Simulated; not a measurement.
# The band structure of MoS₂

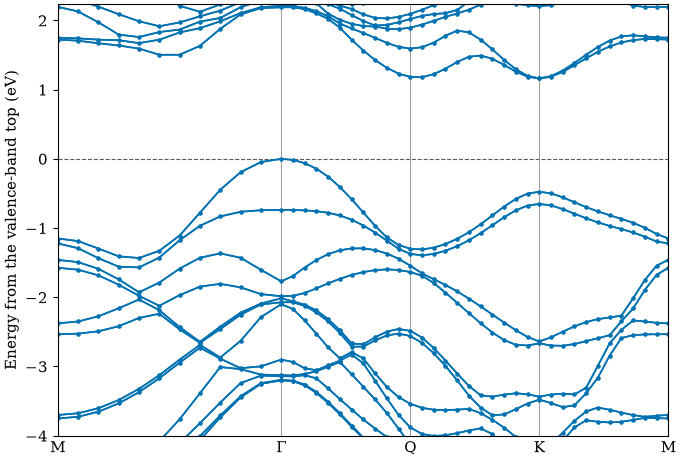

Two layers of MoS₂; a = 3.169 Å in the plane. The plot shows bands calculated with the PBE functional and spin–orbit coupling (a plane-wave cutoff of 650 eV and 12 × 12 × 1 k-points). Dots are the computed points. Zero is the top of the valence band.

Along this path the valence-band top lies at Γ and the conduction-band bottom at K. That makes an indirect gap of 1.16 eV. Vertical transitions start at 1.64 eV, at K. Gaps from PBE tend to fall short of measured ones, often by a third or more.

| point | highest filled (eV) | lowest empty (eV) | difference (eV) |
| --- | --- | --- | --- |
| M | −1.15 | 1.72 | 2.87 |
| Γ | 0.00 | 2.19 | 2.19 |
| Q | −1.30 | 1.18 | 2.48 |
| K | −0.47 | 1.16 | 1.64 |

Cost of the run (SCF, fields at the nuclei and bands, PBE+D3(BJ), spin-orbit, MoS2, 6 atoms, k-mesh 12×12×1, cutoff 650 eV): 2.7 min of wall time on 4 threads of Arm Neoverse V1, shared host.
